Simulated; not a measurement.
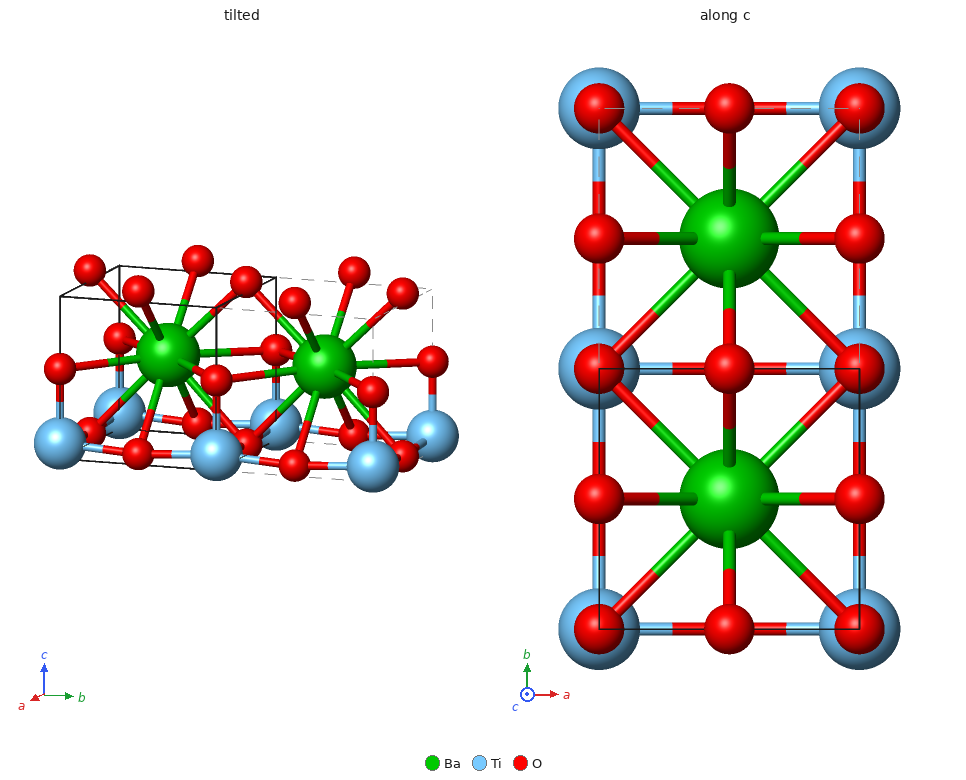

The image is a ball-and-stick drawing of a crystal, viewed slightly off an axis and along the c axis. The picture spans 1×2×1 cells, one conventional unit cell being drawn with solid lines. Cell: a = 4.051 Å, b = 4.051 Å, c = 4.013 Å, α = 90.00°, β = 90.00°, γ = 90.00°.

The material is BaTiO3. The space group is P4mm (No. 99); the lattice is primitive tetragonal. Content of the cell: 1 Ba, 1 Ti, 3 O (Z = 1). Each Ba has twelve O in a cuboctahedral arrangement at about 2.8 to 2.9 Å. Ti bonds to six O in a distorted octahedral arrangement at about 1.8 to 2.2 Å. Around each O lie four Ba and two Ti in a distorted octahedral arrangement (about 2.8 to 2.9 Å to Ba, 1.8 to 2.2 Å to Ti). The bonds build a three-dimensional framework.

The structure was taken from a structure listed in the Materials Project. The cell was then strained or its atoms displaced on purpose. The program was used for an electronic-structure calculation on it.

Cost: the run behind this (5 atoms in its input) needed 31 s (wall time) on one NVIDIA H100 GPU, with 2 threads of AMD EPYC 7R13 (Zen 3). The host was shared, so the time is rough. The program was a development build.
